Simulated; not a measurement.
# PS2+ (triplet): inputs that go wrong

3 inputs are run for PS2+ (triplet) as typed; the log has to tell whether the result can be used and what must change.

Computed with an electronic-structure code, Gaussian basis. Level: the settings change from run to run.

18 further runs of the same task are left out: 5 that didn't finish, 13 set aside as unsound or not needed. Runs told in other sessions of the task aren't counted.

## (1) The system

The geometry is a PBE0/def2-TZVP stationary point (not a proven minimum) of the parent state, kept for this charge and spin.

3 atoms, charge 1, spin multiplicity 3.

Atoms are counted from 1 here; the program's logs count them from 0.

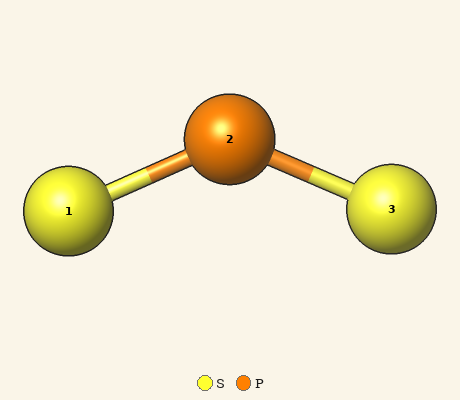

The structure; sulfur yellow, phosphorus orange; atoms are numbered from 1 in the order of the file.

## (2) Try 1

File in.yaml:

```yaml
crystal:
  periodic: [false, false, false]
  atoms:
    - {symbol: S, position_ang: [0.000000, -0.250020, 1.750402]}
    - {symbol: P, position_ang: [0.000000, 0.517658, 0.000000]}
    - {symbol: S, position_ang: [0.000000, -0.250020, -1.750402]}
basis:
  gaussian: {orbitals: 6-31G, point_charges: [{charge: 0.50, position_ang: [4.030, 0.894, -0.315]}]}
total_charge: 1
magnetization: {spin_polarized: false, initial_magnetization: 2}
correlation: {method: mp2, frozen_orbitals: {S: 9}}
accuracy: high
```

On the command line:

```console
$ dft run in.yaml --threads 1 --pin off --events-out ev --progress --plain --max-ram 2393MiB
```

Standard output:

```text
Functional definition: HF
  name "HF"
  cite "Fock, Z. Phys. 61, 126 (1930) doi:10.1007/BF01340294"
  parent pbe
  exchange = exact_x
  correlation = 0
Error: "frozen_orbitals" has no count for P
```

Wall time 0.03 s (1 thread of Arm Neoverse V1, shared host).

**Diagnosis.** The run was refused. The frozen-orbital counts are incomplete or too large. Cure: leave frozen_orbitals out, or give each element a count that its core has.

## (3) Try 2

File in.yaml:

```yaml
crystal:
  periodic: [false, false, false]
  atoms:
    - {symbol: S, position_ang: [0.000000, -0.250020, 1.750402]}
    - {symbol: P, position_ang: [0.000000, 0.517658, 0.000000]}
    - {symbol: S, position_ang: [0.000000, -0.250020, -1.750402]}
basis:
  gaussian: {orbitals: cc-pVDZ}
total_charge: 1
magnetization: {spin_polarized: true, initial_magnetization: 2}
hamiltonian: {xc: hf, pseudopotentials: {relativity: scalar}}
symmetry: c1
output: {forces: true, orbitals: {seedname: orbitals}}
```

Same command.

Standard output:

```text
Error: YAML parse error: error: line 12 column 1: unknown field `symmetry`, expected one of crystal, accuracy, basis, kpoints, hamiltonian, magnetization, projection, total_charge, correlation, batch, efield, external_charges, scf, relax, neb, saddle, md, ramp, phonons, dielectric, real_time, elastic, magnetic_configurations, gw, evaluate, workflow, output, checkpoint, execution
  --> <input>:12:1
   |
10 | magnetization: {spin_polarized: true, initial_magnetization: 2}
11 | hamiltonian: {xc: hf, pseudopotentials: {relativity: scalar}}
12 | symmetry: c1
   | ^ unknown field `symmetry`, expected one of crystal, accuracy, basis, kpoints, hamiltonian, magnetization, projection, total_charge, correlation, batch, efield, external_charges, scf, relax, neb, saddle, md, ramp, phonons, dielectric, real_time, elastic, magnetic_configurations, gw, evaluate, workflow, output, checkpoint, execution
13 | output: {forces: true, orbitals: {seedname: orbitals}}
   |
```

Run time: 0.03 s. Hardware: 1 thread of Arm Neoverse V1, shared host.

What is wrong: The run was refused. The input holds a key that the program doesn't read here. Fix: remove it or spell it as the reference does.

## (4) Try 3

File in.yaml:

```yaml
crystal:
  periodic: [false, false, false]
  atoms:
    - {symbol: S, position_ang: [0.000000, -0.250020, 1.750402]}
    - {symbol: P, position_ang: [0.000000, 0.517658, 0.000000]}
    - {symbol: S, position_ang: [0.000000, -0.250020, -1.750402]}
basis:
  gaussian: {orbitals: cc-pVDZ, fitting: {mean_field: def2-universal-jkfit}}
total_charge: 1
magnetization: {spin_polarized: false, initial_magnetization: 2}
correlation: {method: fic_mrcisd_q, electrons: valence, active_space: {window: {electrons: 22, orbitals: 14}}}
accuracy: high
scf: {lower_state_search: full}
```

The command is unchanged.

Standard output:

```text
Functional definition: HF
  name "HF"
  cite "Fock, Z. Phys. 61, 126 (1930) doi:10.1007/BF01340294"
  parent pbe
  exchange = exact_x
  correlation = 0
384 factors; integrals over basis functions are off by at most 7.1e-3 eV
mean field evaluation 1: about -30896.4557 eV, gradient 1.1e1 eV
mean field evaluation 2: about -30897.1079 eV, gradient 7.8e0 eV
mean field evaluation 4: about -30897.5218 eV, gradient 1.3e0 eV
mean field evaluation 8: about -30897.5798 eV, gradient 2.7e-8 eV
mean field evaluation 16: about -30897.4477 eV, gradient 1.5e0 eV
mean field evaluation 32: about -30897.1258 eV, gradient 1.3e0 eV
mean field evaluation 64: about -30839.6156 eV, gradient 1.2e2 eV
mean field evaluation 96: about -30894.1120 eV, gradient 2.1e1 eV
mean field evaluation 128: about -30896.8135 eV, gradient 1.0e0 eV
mean field evaluation 160: about -30896.2588 eV, gradient 8.2e0 eV
mean field evaluation 192: about -30896.8345 eV, gradient 9.0e-5 eV
mean field -30897.57984800 eV, -1135.4651162823 hartree, gradient 2.7e-8 eV, S^2 2.000000; 15 other end points of the search recorded, 0 dependent functions left out
reference -30897.57984800 eV, -1135.4651162823 hartree; 24, 22 occupied and 30, 32 virtual orbitals, 384 factors
WARN: 3 active orbitals are nearly empty or full. The corrections depend on them more than the energy does, and are more stable in an active space without them
Error: with the contracted functions of a state the run needs 3.08 GiB of memory, and 2.33 GiB are given
refused for memory
```

It took 34 s on 1 thread of Arm Neoverse V1, shared host.

**Diagnosis.** The program refused it for memory. The method needs more than --max-ram allows. Cure: a smaller space or basis, or more memory.

## (5) How the runs ended

| try | level | ended | cause | time |
| --- | --- | --- | --- | --- |
| 1 | MP2 on ROHF/6-31G | refused | the frozen-orbital counts are incomplete or too large | 0.03 s |
| 2 | HF (UHF)/cc-pVDZ | refused | the input holds a key that the program doesn't read here | 0.03 s |
| 3 | MRCISD+Q(22,14)/cc-pVDZ | out of memory | the method needs more than --max-ram allows | 34 s |

2 refused, 1 out of memory.
